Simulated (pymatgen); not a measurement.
# Reading strain from powder lines: NaCoF₃

NaCoF₃ (space group Pnma, No. 62); a = 5.606 Å, b = 7.786 Å and c = 5.422 Å. Kinematic patterns for Cu Kα radiation (1.5418 Å), computed for this cell and for copies with all axes scaled by −1.0 % and +1.0 %.

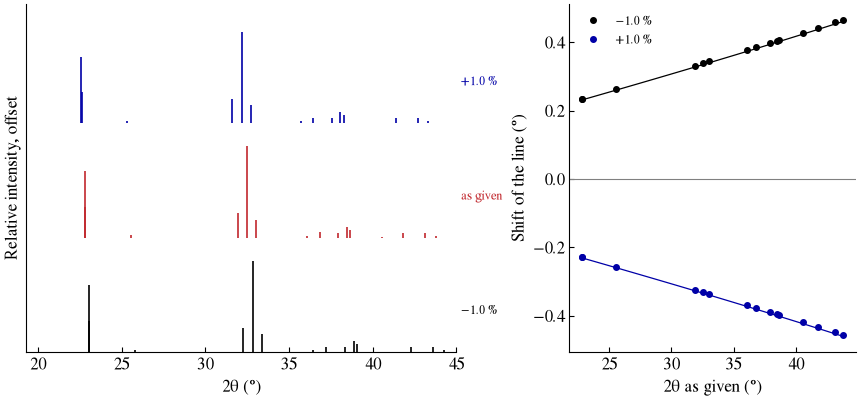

When every axis shrinks by 1.0 %, (101) at 22.82° moves by 0.23° and (122) at 43.78° by 0.46°. Differentiating Bragg's law gives Δ(2θ) = −2 tan θ · Δd/d (the curves on the right), so the same strain shifts lines at high angles most. That's why lattice constants are best taken from them.

Measured cost of the runs behind these results (pymatgen, X-ray powder pattern, NaCoF3): 3 runs, 2.6 to 2.8 s each, on 1 thread of Arm Neoverse N1, shared host.
